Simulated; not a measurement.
# C4H7FO: single points with varied inputs, part 2 of 2

Gaussian basis; the settings change from run to run. Earlier steps stand in the parts before.

**7. B3LYP5/def2-TZVPD**

Set apart from the defaults: unrestricted orbitals, the search for lower states set to full.

Contents of in.yaml:

```yaml
crystal:
  periodic: [false, false, false]
  atoms:
    - {symbol: C, position_ang: [-1.902583, 1.120634, 0.260114]}
    - {symbol: C, position_ang: [-0.639138, 1.515971, 0.194880]}
    - {symbol: O, position_ang: [0.478197, 0.742993, 0.163951]}
    - {symbol: C, position_ang: [0.319591, -0.617990, -0.037844]}
    - {symbol: C, position_ang: [1.657177, -1.220437, -0.345827]}
    - {symbol: F, position_ang: [-0.187108, -1.201402, 1.108120]}
    - {symbol: H, position_ang: [-2.678594, 1.873299, 0.249456]}
    - {symbol: H, position_ang: [-2.200032, 0.085180, 0.351480]}
    - {symbol: H, position_ang: [-0.361381, 2.562938, 0.156594]}
    - {symbol: H, position_ang: [-0.424992, -0.790848, -0.824918]}
    - {symbol: H, position_ang: [1.556337, -2.299214, -0.464887]}
    - {symbol: H, position_ang: [2.054259, -0.794541, -1.267809]}
    - {symbol: H, position_ang: [2.348664, -1.011385, 0.471391]}
basis:
  gaussian: {orbitals: def2-TZVPD}
magnetization: {spin_polarized: true, initial_magnetization: 0}
hamiltonian: {xc: {name: B3LYP5}}
scf: {lower_state_search: full}
output: {forces: true}
```

Run with:

```
$ dft run in.yaml --threads 4 --pin off --events-out ev --progress --plain --max-ram 10444MiB
```

The log of the run, shortened:

```text
Functional definition: B3LYP5
  name "B3LYP5"
  cite "Stephens, Devlin, Chabalowski & Frisch, J. Phys. Chem. 98, 11623 (1994) doi:10.1021/j100096a001"
  cite "Becke, Phys. Rev. A 38, 3098 (1988) doi:10.1103/PhysRevA.38.3098"
  cite "Lee, Yang & Parr, Phys. Rev. B 37, 785 (1988) doi:10.1103/PhysRevB.37.785"
  cite "Vosko, Wilk & Nusair, Can. J. Phys. 58, 1200 (1980) doi:10.1139/p80-159"
[...]
1434 factors; their error is unknown
[...]
mean field -9024.54460482 eV, -331.6458971712 hartree, gradient 1.3e-5 eV, S^2 0.000000; 0 other end points of the search recorded, 0 dependent functions left out
[...]
reference -9024.54491268 eV, -331.6459084848 hartree; 24, 24 occupied and 267, 267 virtual orbitals, 1434 factors
Total energy: -9024.54491268 eV, -331.6459084848 hartree
Atom 0 at    -1.902583     1.120634     0.260114 Å, force    -0.179412    -0.021308     0.018554 eV/Å
[...]
Atom 3 at     0.319591    -0.617990    -0.037844 Å, force     0.060909    -0.096387    -0.431949 eV/Å
Atom 4 at     1.657177    -1.220437    -0.345827 Å, force     0.181019    -0.110436    -0.053079 eV/Å
Atom 5 at    -0.187108    -1.201402     1.108120 Å, force    -0.191308    -0.228755     0.410282 eV/Å
Atom 6 at    -2.678594     1.873299     0.249456 Å, force     0.006303    -0.028901     0.001616 eV/Å
Atom 7 at    -2.200032     0.085180     0.351480 Å, force    -0.017981     0.059742    -0.004092 eV/Å
Atom 8 at    -0.361381     2.562938     0.156594 Å, force    -0.016913    -0.032690     0.004463 eV/Å
Atom 9 at    -0.424992    -0.790848    -0.824918 Å, force     0.041573    -0.009720     0.032146 eV/Å
Atom 10 at     1.556337    -2.299214    -0.464887 Å, force     0.018848     0.004441    -0.003615 eV/Å
Atom 11 at     2.054259    -0.794541    -1.267809 Å, force     0.009114    -0.014469     0.005906 eV/Å
Atom 12 at     2.348664    -1.011385     0.471391 Å, force     0.008215    -0.011730    -0.016878 eV/Å
Dipole moment:     0.071389     0.002328    -0.324751 e Å
```

Wall time 12 s (4 threads of Arm Neoverse V1, shared host); peak memory 1.1 GiB.

Largest force 0.507 eV/Å, dipole 1.60 D, ⟨S²⟩ 0.000.

**8. wPBEh/cc-pVDZ**

Options: a grid of angular degree 23, high accuracy.

Changes to in.yaml since step 7:

```diff
@@ -17,6 +17,5 @@
 basis:
-  gaussian: {orbitals: def2-TZVPD}
-magnetization: {spin_polarized: true, initial_magnetization: 0}
-hamiltonian: {xc: {name: B3LYP5}}
-scf: {lower_state_search: full}
+  gaussian: {orbitals: cc-pVDZ, final_grid: {core_spheres: 8, valence_spheres: 7, degree: 23}}
+hamiltonian: {xc: {name: wPBEh}}
+accuracy: high
 output: {forces: true}
```

The command is unchanged.

The log of the run:

```text
Functional definition: wPBEh
  name "wPBEh"
  cite "Heyd, Scuseria & Ernzerhof, J. Chem. Phys. 118, 8207 (2003) doi:10.1063/1.1564060"
  cite "Krukau, Vydrov, Izmaylov & Scuseria, J. Chem. Phys. 125, 224106 (2006) doi:10.1063/1.2404663"
  cite "Heyd & Scuseria, J. Chem. Phys. 120, 7274 (2004) doi:10.1063/1.1668634"
  cite "Ernzerhof & Perdew, J. Chem. Phys. 109, 3313 (1998) doi:10.1063/1.476928"
  cite "Perdew, Burke & Ernzerhof, Phys. Rev. Lett. 77, 3865 (1996) doi:10.1103/PhysRevLett.77.3865"
  parent pbe
  parameter a = 0.25
  parameter omega = 0.11/bohr
  exchange = wpbe_x - a*pbe_x_sr(omega) + a*exact_x_sr(omega)
  correlation = pbe_c
2890 factors; integrals over basis functions are off by at most 6.5e-9 eV
110 factors; integrals over basis functions are off by at most 1.7e-9 eV
mean field evaluation 1: about -9009.6025 eV, gradient 5.4e1 eV
mean field evaluation 2: about -9008.7390 eV, gradient 5.5e1 eV
mean field evaluation 4: about -9016.3097 eV, gradient 3.7e0 eV
mean field evaluation 8: about -9016.7017 eV, gradient 4.0e-1 eV
mean field evaluation 16: about -9016.7019 eV, gradient 4.8e-5 eV
mean field -9016.70194651 eV, -331.3576847942 hartree, gradient 9.1e-8 eV, S^2 0.000000; 0 other end points of the search recorded, 0 dependent functions left out
the calculation of the forces begins
reference -9016.70194854 eV, -331.3576848687 hartree; 24, 24 occupied and 95, 95 virtual orbitals, 2890 factors
Total energy: -9016.70194854 eV, -331.3576848687 hartree
Atom 0 at    -1.902583     1.120634     0.260114 Å, force    -0.222973    -0.047122     0.003056 eV/Å
Atom 1 at    -0.639138     1.515971     0.194880 Å, force     0.228401    -0.093894    -0.005440 eV/Å
Atom 2 at     0.478197     0.742993     0.163951 Å, force     0.265485     0.095117     0.005276 eV/Å
Atom 3 at     0.319591    -0.617990    -0.037844 Å, force     0.077479    -0.051646     0.097011 eV/Å
Atom 4 at     1.657177    -1.220437    -0.345827 Å, force    -0.175613     0.102245     0.011320 eV/Å
Atom 5 at    -0.187108    -1.201402     1.108120 Å, force    -0.078306    -0.047784     0.113032 eV/Å
Atom 6 at    -2.678594     1.873299     0.249456 Å, force    -0.234940     0.223632    -0.008471 eV/Å
Atom 7 at    -2.200032     0.085180     0.351480 Å, force    -0.059545    -0.317229     0.049666 eV/Å
Atom 8 at    -0.361381     2.562938     0.156594 Å, force     0.102417     0.289390    -0.012469 eV/Å
Atom 9 at    -0.424992    -0.790848    -0.824918 Å, force    -0.180123    -0.036819    -0.212770 eV/Å
Atom 10 at     1.556337    -2.299214    -0.464887 Å, force    -0.019028    -0.277243    -0.025413 eV/Å
Atom 11 at     2.054259    -0.794541    -1.267809 Å, force     0.116993     0.107235    -0.232879 eV/Å
Atom 12 at     2.348664    -1.011385     0.471391 Å, force     0.179754     0.054118     0.218082 eV/Å
Dipole moment:     0.076507     0.002225    -0.306058 e Å
```

Wall time 3.7 s (4 threads of Arm Neoverse V1, shared host).

Largest force 0.327 eV/Å, dipole 1.52 D.

**9. RPA/pcseg-2**

Options: coordinates scaled by 0.96, a point charge of 1.00 e beside it.

Contents of in.yaml:

```yaml
crystal:
  periodic: [false, false, false]
  atoms:
    - {symbol: C, position_ang: [-1.826479, 1.075809, 0.249709]}
    - {symbol: C, position_ang: [-0.613573, 1.455332, 0.187084]}
    - {symbol: O, position_ang: [0.459069, 0.713273, 0.157393]}
    - {symbol: C, position_ang: [0.306807, -0.593270, -0.036331]}
    - {symbol: C, position_ang: [1.590890, -1.171619, -0.331994]}
    - {symbol: F, position_ang: [-0.179624, -1.153346, 1.063796]}
    - {symbol: H, position_ang: [-2.571450, 1.798367, 0.239478]}
    - {symbol: H, position_ang: [-2.112030, 0.081773, 0.337420]}
    - {symbol: H, position_ang: [-0.346926, 2.460421, 0.150331]}
    - {symbol: H, position_ang: [-0.407992, -0.759214, -0.791921]}
    - {symbol: H, position_ang: [1.494084, -2.207245, -0.446292]}
    - {symbol: H, position_ang: [1.972089, -0.762760, -1.217097]}
    - {symbol: H, position_ang: [2.254718, -0.970929, 0.452535]}
basis:
  gaussian: {orbitals: pcseg-2, point_charges: [{charge: 1.00, position_ang: [6.932, -0.522, -0.516]}]}
hamiltonian: {xc: {name: HF}}
correlation: {method: rpa}
```

Launched as before.

The log of the run:

```text
Functional definition: HF
  name "HF"
  cite "Fock, Z. Phys. 61, 126 (1930) doi:10.1007/BF01340294"
  parent pbe
  exchange = exact_x
  correlation = 0
1638 factors; integrals over basis functions are off by at most 1.2e-3 eV
mean field evaluation 1: about -8973.0848 eV, gradient 4.3e1 eV
mean field evaluation 2: about -8973.4099 eV, gradient 4.3e1 eV
mean field evaluation 4: about -8977.7149 eV, gradient 4.0e0 eV
mean field evaluation 8: about -8977.7660 eV, gradient 2.5e-1 eV
mean field -8977.76631760 eV, -329.9268268232 hartree, gradient 8.7e-7 eV, S^2 0.000000; 0 other end points of the search recorded, 0 dependent functions left out
6 core orbitals not correlated: weight in the atoms' cores, before any rotation towards them, 1.000 or more for the frozen orbitals, at most 0.000 for the correlated occupied ones
reference -8977.76631760 eV, -329.9268268232 hartree; 18, 18 occupied and 254, 254 virtual orbitals, 1638 factors
Total energy: -9014.09750953 eV, -331.2619735004 hartree
```

It took 5.5 s on 4 threads of Arm Neoverse V1, shared host; peak memory 0.75 GiB.

**10. wB97M-V/aug-cc-pVDZ**

This run has multiplicity 3.

Contents of in.yaml:

```yaml
crystal:
  periodic: [false, false, false]
  atoms:
    - {symbol: C, position_ang: [-1.902583, 1.120634, 0.260114]}
    - {symbol: C, position_ang: [-0.639138, 1.515971, 0.194880]}
    - {symbol: O, position_ang: [0.478197, 0.742993, 0.163951]}
    - {symbol: C, position_ang: [0.319591, -0.617990, -0.037844]}
    - {symbol: C, position_ang: [1.657177, -1.220437, -0.345827]}
    - {symbol: F, position_ang: [-0.187108, -1.201402, 1.108120]}
    - {symbol: H, position_ang: [-2.678594, 1.873299, 0.249456]}
    - {symbol: H, position_ang: [-2.200032, 0.085180, 0.351480]}
    - {symbol: H, position_ang: [-0.361381, 2.562938, 0.156594]}
    - {symbol: H, position_ang: [-0.424992, -0.790848, -0.824918]}
    - {symbol: H, position_ang: [1.556337, -2.299214, -0.464887]}
    - {symbol: H, position_ang: [2.054259, -0.794541, -1.267809]}
    - {symbol: H, position_ang: [2.348664, -1.011385, 0.471391]}
basis:
  gaussian: {orbitals: aug-cc-pVDZ}
magnetization: {spin_polarized: true, initial_magnetization: 2}
hamiltonian: {xc: {name: wB97M-V}}
```

Same command.

The log of the run, shortened:

```text
Functional definition: wB97M-V
  name "wB97M-V"
  cite "Mardirossian & Head-Gordon, J. Chem. Phys. 144, 214110 (2016) doi:10.1063/1.4952647"
  cite "Becke, J. Chem. Phys. 107, 8554 (1997) doi:10.1063/1.475007"
  cite "Vydrov & Van Voorhis, J. Chem. Phys. 133, 244103 (2010) doi:10.1063/1.3521275"
  # Of w^i u^j: cxij and so on, Table III.
[...]
  gx(w, u) = 1 - cx + cx01*u + cx10*w
  gss(w, u) = css00 + css04*u^4 + css10*w + css20*w^2 + css43*w^4*u^3
  gos(w, u) = cos00 + cos10*w + (cos20 + cos21*u)*w^2 + (cos60 + cos61*u)*w^6
[...]
      + integral(e_c_pw_mod_opposite_spin*gos(b97_w_opposite, b97_u_opposite)) + vv10(b, c)
1731 factors; their error is unknown
815 factors; integrals over basis functions are off by at most 2.1e-6 eV
[...]
mean field -9018.46069481 eV, -331.4223176019 hartree, gradient 5.1e-5 eV, S^2 2.005303; 0 other end points of the search recorded, 0 dependent functions left out
reference -9018.46079339 eV, -331.4223212249 hartree; 25, 23 occupied and 176, 178 virtual orbitals, 1731 factors
Total energy: -9018.46079339 eV, -331.4223212249 hartree
```

Run time: 24 s. Hardware: 4 threads of Arm Neoverse V1, shared host; peak memory 1.2 GiB.

⟨S²⟩ 2.005.

**11. All runs side by side**

| level | charge | multiplicity | geometry | functions | energy (eV) | time |
| --- | --- | --- | --- | --- | --- | --- |
| PBE0-DH/def2-TZVPD | 0 | 1 | relaxed | 291 | -9019.210 | 26 s |
| BHLYP/pcseg-2 | 0 | 1 | relaxed | 278 | -9024.288 | 3.1 s |
| B3LYP5/6-31G* | 0 | 1 | scaled | 104 | -9019.604 | 1.6 s |
| BHLYP/STO-3G | 0 | 1 | relaxed | 37 | -8901.673 | 0.7 s |
| BLYP/def2-TZVPD | 0 | 1 | relaxed | 291 | -9026.487 | 3.4 s |
| B3LYP5/def2-TZVPD | 0 | 1 | relaxed | 291 | -9024.545 | 12 s |
| wPBEh/cc-pVDZ | 0 | 1 | relaxed | 119 | -9016.702 | 3.7 s |
| RPA/pcseg-2 | 0 | 1 | scaled, point charge | 278 | -9014.098 | 5.5 s |
| wB97M-V/aug-cc-pVDZ | 0 | 3 | relaxed | 201 | -9018.461 | 24 s |

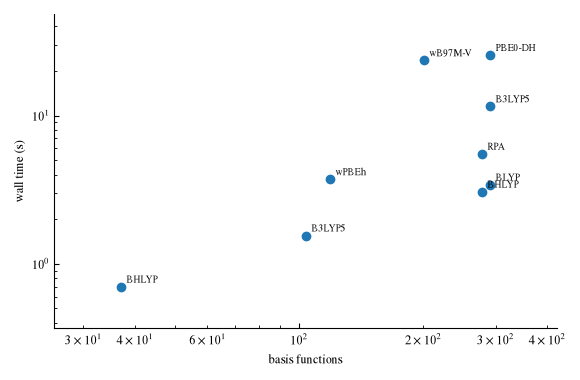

Wall time against the number of basis functions (shared host).

**12. Summary of results**

The summary covers parts 1 to 2.

```
                                         quantity                     value
                                             runs                         9
                                         quickest       BHLYP/STO-3G, 0.7 s
                                          slowest  PBE0-DH/def2-TZVPD, 26 s
spread of total energies, same state and geometry                  124.8 eV
                  dipole, same state and geometry            1.15 to 1.62 D
```

Run time spans a factor of 36, from BHLYP/STO-3G to PBE0-DH/def2-TZVPD. The jobs differ in tasks and options as well as level. The totals spread over 125 eV; they can't be compared across methods or bases. At the PBE0-D4/def2-TZVP geometry and in the same state, runs without warnings or point charges leave forces up to 3.38 eV/Å (BHLYP/STO-3G). At that geometry and state the dipole changes by 40 % between the lowest and highest value.
